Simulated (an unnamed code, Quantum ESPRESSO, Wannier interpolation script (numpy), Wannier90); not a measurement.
# Spin Hall response of SrCd, part 2 of 2

Aim: the intrinsic spin Hall conductivity of SrCd and its change with filling.

Quantum ESPRESSO and Wannier90; PBE, plane waves, spinors with spin–orbit coupling; Wannier interpolation.

So far. Step 2 (The state with spin–orbit coupling): The run, held to time reversal, converged; its Fermi energy lies at 9.26 eV on this program's zero.

### Step 7. Check of the interpolation

Level of this step: PBE plane-wave DFT on spinors with spin-orbit coupling, PseudoDojo norm-conserving fully relativistic potentials; Wannier interpolation (Wannier90).

Before any sum the model is held against the path.

w.win

```
(the same file with)
geninterp = true
```

Started as:

```sh
OMP_NUM_THREADS=1 postw90.x w > geninterp.out
```

What it wrote:

```text
[excerpt: banners, tables of k-points and intermediate centres left out]
                                    SYSTEM
                                    ------
                              Lattice Vectors (Ang)
                    a_1     4.003000   0.000000   0.000000
                    a_2     0.000000   4.003000   0.000000
                    a_3     0.000000   0.000000   4.003000
                   Unit Cell Volume:      64.14411  (Ang^3)
                        Reciprocal-Space Vectors (Ang^-1)
                    b_1     1.569619   0.000000   0.000000
                    b_2     0.000000   1.569619   0.000000
                    b_3     0.000000   0.000000   1.569619
 *----------------------------------------------------------------------------*
 |   Site       Fractional Coordinate          Cartesian Coordinate (Ang)     |
 +----------------------------------------------------------------------------+
 | sr   1   0.50000   0.50000   0.50000   |    2.00150   2.00150   2.00150    |
 | cd   1   0.00000   0.00000   0.00000   |    0.00000   0.00000   0.00000    |
 *----------------------------------------------------------------------------*
 *-------------------------------- POSTW90 -----------------------------------*
 |  Number of Wannier Functions               :                36             |
 |  Number of electrons per state             :                 1             |
 |  Scissor shift applied to conduction bands :             0.000             |
 |  Number of valence bands                   :       not defined             |
 |  Fermi energy (eV)                         :             0.000             |
 |  Output verbosity (1=low, 5=high)          :                 1             |
 |  Timing Level (1=low, 5=high)              :                 1             |
[... cut ...]
 |  Global interpolation k-points defined     :                 F             |
 *----------------------------------------------------------------------------*
 *----------------------------------------------------------------------------*
 *------------------------Generic Band Interpolation--------------------------*
 |  Compute Properties at given k-points      :                 T             |
 |  Calculate band gradients                  :                 F             |
 |  Write data into a single file             :                 T             |
 *----------------------------------------------------------------------------*
 *---------------------------------- K-MESH ----------------------------------*
 +----------------------------------------------------------------------------+
 |                    Distance to Nearest-Neighbour Shells                    |
 |                    ------------------------------------                    |
 |          Shell             Distance (Ang^-1)          Multiplicity         |
 |          -----             -----------------          ------------         |
 +----------------------------------------------------------------------------+
 | The b-vectors are chosen automatically                                     |
 | The following shells are used:                       1                     |
 +----------------------------------------------------------------------------+
 |                        Shell   # Nearest-Neighbours                        |
 |                        -----   --------------------                        |
 |                          1               6                                 |
 +----------------------------------------------------------------------------+
 | Completeness relation is fully satisfied [Eq. (B1), PRB 56, 12847 (1997)]  |
 +----------------------------------------------------------------------------+
 |                  b_k Vectors (Ang^-1) and Weights (Ang^2)                  |
 |                  ----------------------------------------                  |
 |            No.         b_k(x)      b_k(y)      b_k(z)        w_b           |
 |            ---        --------------------------------     --------        |
 +----------------------------------------------------------------------------+
 |                           b_k Directions (Ang^-1)                          |
 |                           -----------------------                          |
 |            No.           x           y           z                         |
 |            ---        --------------------------------                     |
 +----------------------------------------------------------------------------+
 Reading restart information from file w.chk :
 written on   at 21:38:47 ... done
 *---------------------------------------------------------------------------*
 |                      Generic Band Interpolation routines                  |
 *---------------------------------------------------------------------------*
 |                                All done.                                  |
 *---------------------------------------------------------------------------*
 *===========================================================================*
 *===========================================================================*
 All done: postw90 exiting
```

Wannier model against the run's bands. Electronic bands along the path, in eV, zero at the Fermi level; # counts the bands kept:

```tsv
point	#1	#2	#3	#4	#5	#6	#7	#8
Γ	-5.72	-5.72	1.44	1.44	1.44	1.44	4.25	4.25
X	-3.50	-3.50	-2.33	-2.33	1.83	1.83	2.27	2.27
M	-3.03	-3.03	0.04	0.04	0.09	0.09	1.22	1.22
Γ	-5.72	-5.72	1.44	1.44	1.44	1.44	4.25	4.25
R	-0.81	-0.81	-0.66	-0.66	-0.64	-0.64	-0.64	-0.64
X	-3.50	-3.50	-2.33	-2.33	1.83	1.83	2.27	2.27
```

The same for DFT:

```tsv
point	#1	#2	#3	#4	#5	#6	#7	#8
Γ	-5.72	-5.72	1.44	1.44	1.44	1.44	3.78	3.78
X	-3.50	-3.50	-2.33	-2.33	1.83	1.83	2.27	2.27
M	-3.03	-3.03	0.04	0.04	0.09	0.09	1.22	1.22
Γ	-5.72	-5.72	1.44	1.44	1.44	1.44	3.78	3.78
R	-0.81	-0.81	-0.66	-0.66	-0.64	-0.64	-0.64	-0.64
X	-3.50	-3.50	-2.33	-2.33	1.83	1.83	2.27	2.27
```

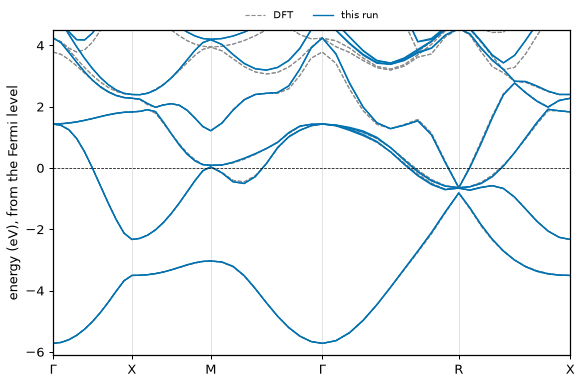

Electronic bands along the path; dashed: DFT.

This step gave:

* miss along the path near the Fermi energy, r.m.s.: 0.024 eV
* miss along the path near the Fermi energy, largest: 0.0691 eV

### Step 8. Berry-phase sums

Now the model is summed over the zone. Several meshes show the convergence; the finer ones use the symmetry of the state to skip equivalent points.

A script takes Wannier90's subspace and gauge as they are, with no iterations of its own, and reads the exact spin matrices. Pairs of states closer than 0.02 eV are damped in the spin and orbital sums (the key broadening serves the optics alone). Meshes are rounded to multiples of the Wannier mesh, and the results are averaged over the point group, which imposes its zeros and equalities. 

berry.in

```
seed = w
model = wannier90
reduce_mesh = true
fermi_energy = 9.25636
temperature = 100
threads = 2
electrons = 14
meshes = 24 24 24  52 52 52  80 80 80
outer_window = 0.17 35.85
frozen_window = 0.17 12.26
broadening = 0.2
```

Started as:

```sh
python berry.py berry.in
```

What it wrote:

```text
Wannier interpolation of Berry-phase quantities

 bands 74, functions 36, k-points 64 (4 4 4), neighbours 6
 states in the outer window: 66 to 72; frozen: 16 to 20
 subspace: Omega_I = 41.6118 A^2 [...]; least singular value of the projections 2.04e-02; [...]; share on the trial orbitals 0.9248
 total spread 51.8687 A^2
   n      centre (A)                     spread (A^2)
   1    0.9213    2.0015    2.0020     1.8376
   2    3.0812    2.0010    2.0018     1.8429
   3    2.0017    2.0012    3.0794     1.8542
   4    2.0016    2.0015    3.0801     1.8488
   5    3.0796    2.0016    2.0021     1.8517
   6    0.9221    2.0019    2.0019     1.8469
[...]
sums are averaged over 96 operations of the point group (48 with time reversal)
 Fermi level of the model for 14 electrons at 100 K: 9.3239 eV (+68 meV from the typed one)
 model ready after 5 s

 anomalous Hall conductivity at the Fermi level (S/cm)
   mesh            T = 0: yz          zx          xy    |  T: yz          zx          xy       seconds   points summed
   24   24   24          0.0         0.0         0.0  |         0.0         0.0         0.0      16.1     13824
   52   52   52          0.0         0.0         0.0  |         0.0         0.0         0.0       6.4      5376
   80   80   80          0.0         0.0         0.0  |         0.0         0.0         0.0      21.3     18304
 mesh 24 24 24: spin Hall z:xy x:yz y:zx      76.5      76.5      76.5; orbital    1442.2    1442.2    1442.2; Nernst   0.000   0.000   0.000
 mesh 52 52 52: spin Hall z:xy x:yz y:zx      69.5      69.5      69.5; orbital    1451.8    1451.8    1451.8; Nernst   0.000   0.000   0.000
 mesh 80 80 80: spin Hall z:xy x:yz y:zx      69.2      69.2      69.2; orbital    1446.8    1446.8    1446.8; Nernst   0.000   0.000   0.000
 largest part removed by the averaging on the shifted mesh 24 24 24 (noise of model and mesh): ahc 1, shc 17, ohc 17

 at the Fermi level, T = 100 K: states below 13.998, density of states 1.402 /eV a cell
[...]
plasma energies xx yy zz (eV):    4.683    4.683    4.683
[...]
spin Hall conductivity ((hbar/e) S/cm); rows current, columns field
   x         0.0        0.0        0.0
             0.0        0.0       69.2
             0.0      -69.2        0.0
   y         0.0        0.0      -69.2
             0.0        0.0        0.0
            69.2        0.0        0.0
   z         0.0       69.2        0.0
           -69.2        0.0        0.0
             0.0        0.0        0.0
 orbital (atom-centred) Hall conductivity ((hbar/e) S/cm); rows current, columns field
   x         0.0        0.0        0.0
             0.0        0.0     1446.8
             0.0    -1446.8        0.0
   y         0.0        0.0    -1446.8
             0.0        0.0        0.0
          1446.8        0.0        0.0
   z         0.0     1446.8        0.0
         -1446.8        0.0        0.0
             0.0        0.0        0.0
[...]
done after 49 s
```

Wall time 49 s (2 threads); peak memory 0.36 GiB; 96 s of CPU time.

Counting electrons on the dense mesh moves the Fermi energy by +68 meV from the typed one; the mesh and smearing of the self-consistent run and the miss of the model all enter. All sums of the script use the moved value.

The model follows the run's bands within 1.5 eV of the Fermi energy to 24 meV r.m.s. and 69 meV at worst, inside the 50 and 400 meV that were set as limits.

On the meshes from coarse to fine the spin Hall component z:xy at 100 K reads 76, 70 and 69 (hbar/e) S/cm. The last step changes it by under 1 %.

T = 100 K, mesh [80, 80, 80]. Spin Hall conductivity, z:xy = x:yz = y:zx against shift of the Fermi energy, zero at the neutral filling:

```tsv
shift of the Fermi energy (eV)	spin Hall conductivity, z:xy = x:yz = y:zx ((hbar/e) S/cm)
-1.4	11.8
-1.2	14.3
-1.0	22.1
-0.8	53.1
-0.6	-13.2
-0.4	-5.8
-0.2	3.6
0.0	69.2
0.2	161
0.4	176
0.6	190
0.8	212
1.0	17.1
1.2	-96.7
1.4	-26.0
```

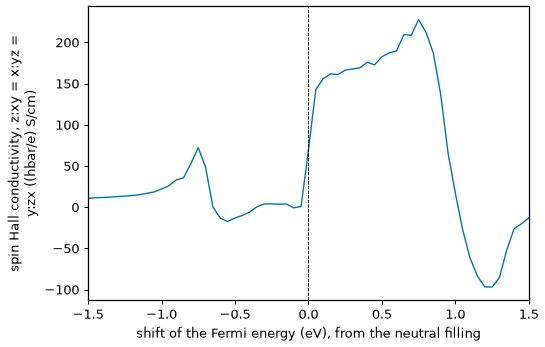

Spin Hall conductivity, z:xy = x:yz = y:zx against shift of the Fermi energy.

The orbital current is built from atom-centred L of all projected shells; its size, and at times its sign, hang on that choice and on the model.

T = 100 K, mesh [80, 80, 80]. Table of orbital Hall conductivity, z:xy = x:yz = y:zx by shift of the Fermi energy, zero at the neutral filling:

```tsv
shift of the Fermi energy (eV)	orbital Hall conductivity, z:xy = x:yz = y:zx ((hbar/e) S/cm)
-1.4	385
-1.2	407
-1.0	438
-0.8	483
-0.6	517
-0.4	1026
-0.2	1488
0.0	1447
0.2	1206
0.4	1112
0.6	980
0.8	719
1.0	505
1.2	634
1.4	918
```

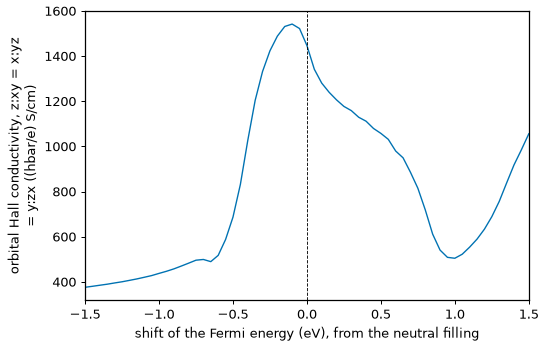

Orbital Hall conductivity, z:xy = x:yz = y:zx against shift of the Fermi energy.

Lorentzian half width 0.2 eV; sound only where both levels lie in the frozen window. The interband conductivity, Re xx = Re yy = Re zz by photon energy:

```tsv
photon energy (eV)	interband conductivity, Re xx = Re yy = Re zz (S/cm)
0.0000	1645
0.2500	2174
0.5000	3249
0.7500	3738
1.0000	2932
1.2500	2401
1.5000	2410
1.7500	2657
2.0000	2677
2.2500	2480
2.5000	2150
2.7500	1885
3.0000	1904
3.2500	2023
3.5000	1910
3.7500	1822
4.0000	1928
4.2500	2179
4.5000	2316
4.7500	2361
5.0000	2009
5.2500	1673
5.5000	1430
5.7500	1352
6.0000	1419
```

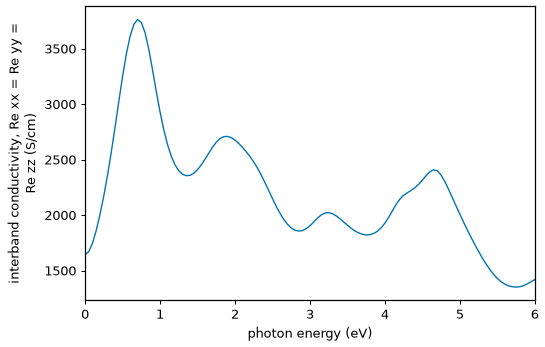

Interband conductivity, Re xx = Re yy = Re zz, plotted against photon energy.

### Step 9. Spin Hall conductivity by postw90

postw90 gives one component by its own formula, as a check of size and sign.

w.win

```
(the same file with)
berry = true
berry_task = shc
shc_method = qiao
berry_kmesh = 12 12 12
shc_alpha = 1
shc_beta = 2
shc_gamma = 3
kubo_adpt_smr = false
kubo_smr_fixed_en_width = 0.05
fermi_energy_min = 8.2564
fermi_energy_max = 10.2564
fermi_energy_step = 0.1
```

Started as:

```sh
OMP_NUM_THREADS=1 mpirun -n 2 postw90.x w > shc.out
```

What it wrote:

```text
[excerpt: banners, tables of k-points and intermediate centres left out]
                                    SYSTEM
                                    ------
                              Lattice Vectors (Ang)
                    a_1     4.003000   0.000000   0.000000
                    a_2     0.000000   4.003000   0.000000
                    a_3     0.000000   0.000000   4.003000
                   Unit Cell Volume:      64.14411  (Ang^3)
                        Reciprocal-Space Vectors (Ang^-1)
                    b_1     1.569619   0.000000   0.000000
                    b_2     0.000000   1.569619   0.000000
                    b_3     0.000000   0.000000   1.569619
 *----------------------------------------------------------------------------*
 |   Site       Fractional Coordinate          Cartesian Coordinate (Ang)     |
 +----------------------------------------------------------------------------+
 | sr   1   0.50000   0.50000   0.50000   |    2.00150   2.00150   2.00150    |
 | cd   1   0.00000   0.00000   0.00000   |    0.00000   0.00000   0.00000    |
 *----------------------------------------------------------------------------*
 *-------------------------------- POSTW90 -----------------------------------*
 |  Number of Wannier Functions               :                36             |
 |  Number of electrons per state             :                 1             |
 |  Scissor shift applied to conduction bands :             0.000             |
 |  Number of valence bands                   :       not defined             |
 |  Fermi energy     :      21 steps from    8.256 to   10.256 eV             |
 |  Output verbosity (1=low, 5=high)          :                 1             |
 |  Timing Level (1=low, 5=high)              :                 1             |
[... cut ...]
 +----------------------------------------------------------------------------+
 | Completeness relation is fully satisfied [Eq. (B1), PRB 56, 12847 (1997)]  |
 +----------------------------------------------------------------------------+
 |                  b_k Vectors (Ang^-1) and Weights (Ang^2)                  |
 |                  ----------------------------------------                  |
 |            No.         b_k(x)      b_k(y)      b_k(z)        w_b           |
 |            ---        --------------------------------     --------        |
 +----------------------------------------------------------------------------+
 |                           b_k Directions (Ang^-1)                          |
 |                           -----------------------                          |
 |            No.           x           y           z                         |
 |            ---        --------------------------------                     |
 +----------------------------------------------------------------------------+
 Reading restart information from file w.chk :
 written on   at 21:38:47 ... done
 Reading overlaps from w.mmn in get_AA_R
 Reading spin matrices from w.spn in get_SS_R : Created
 Reading spin matrices from w.spn in get_SHC_R : Created
 Reading overlaps from w.mmn in get_SHC_R
 Properties calculated in module  b e r r y
   * Spin Hall Conductivity
     Qiao's SHC (Phys.Rev.B 98.214402)
     Fermi energy scan
 Calculation started
 Interpolation grid: 12 12 12
 Using fixed smearing
       fixed smearing width    0.050 eV
 Output data files related to Spin Hall conductivity:
   * w-shc-fermiscan.dat
 All done: postw90 exiting
```

T = 0 K, mesh [12, 12, 12]. Table of spin Hall conductivity, z:xy by shift of the Fermi energy, zero at the Fermi energy typed for the model:

```tsv
shift of the Fermi energy (eV)	spin Hall conductivity, z:xy ((hbar/e) S/cm)
-1.000	11.9
-0.900	13.2
-0.800	192
-0.700	213
-0.600	8.3
-0.500	-12.2
-0.400	25.3
-0.300	3.7
-0.200	25.7
-0.100	-28.9
0.000	501
0.100	535
0.200	93.2
0.300	123
0.400	120
0.500	551
0.600	424
0.700	-2.5
0.800	-16.2
0.900	-15.5
1.000	847
```

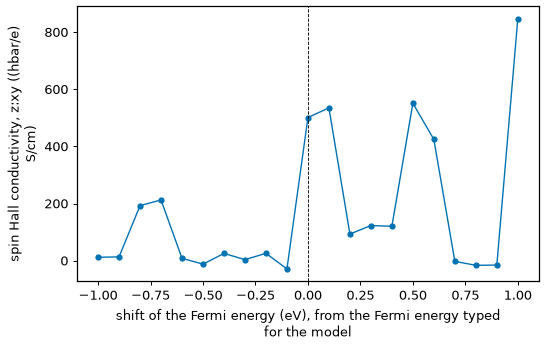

Spin Hall conductivity, z:xy, plotted against shift of the Fermi energy.

The scan is centred on the Fermi energy typed for the model. At zero temperature and on this coarse mesh it is a rough check: at zero shift it gives 501, and the dense sum at 100 K gave 69.2 for this component, at a Fermi energy moved by +68 meV. The two also damp close pairs of states differently (0.05 and 0.02 eV), which matters where spin–orbit splittings are that small.

### Step 10. By hand

The volume an atom is 32.07 Å³, and its cube root, d = 3.18 Å, serves as a length scale. One conductance quantum over that length gives (e²/h)/d = 3.874×10⁻⁵ S / 3.18×10⁻⁸ cm = 1218 S/cm. The computed 69 (ħ/e) × S/cm is 0.06 of that. For a sample with a resistivity of 50 μΩ cm (σ = 2×10⁴ S/cm, a value assumed for the example) the spin Hall angle, θ = (2e/ħ) σ_s/σ, would be 2 × 69/20000 = 0.69 %; authors who leave out the factor 2 quote half of that.

### Step 11. What came out

| Quantity | Value |
| --- | --- |
| spin Hall conductivity z:xy (spin:current,field) at 100 K | 69 (hbar/e) S/cm |
| orbital Hall conductivity z:xy at 100 K, atom-centred L of all projected shells | 1447 (hbar/e) S/cm |
| Wannier functions | 36, miss along the path 24 meV r.m.s. near the Fermi energy |

In words: The spin Hall conductivity z:xy is 69 (hbar/e) S/cm, a small value. Within ±1.0 eV this spin Hall component is largest in size, about 228, with the Fermi energy shifted by 0.75 eV; away from zero shift the mesh wasn't checked. Only the intrinsic part is computed; wherever there are carriers, scattering adds side-jump and skew parts of either sign.

[Logs and program files are shortened in this print: banners, set-up blocks, solver, clock and traceback lines can be left out without a mark of their own.]

[Logs are printed without paths, hosts, clocks, repeated set-up lines and the standing remarks that a program may print on its own settings, such as how far it seeks lower states.]

[Hosts, paths, dates, database ids (printed as entryN), source tags and the programs' standing remarks are cut or masked in the printed files.]

[Where a cell is said to come from a database of computed structures, the database is the Materials Project.]

[Lattice constants of own cells that a recipe calls measured were typed without a cited source.]

[This study's Quantum ESPRESSO runs used version 7.5.]
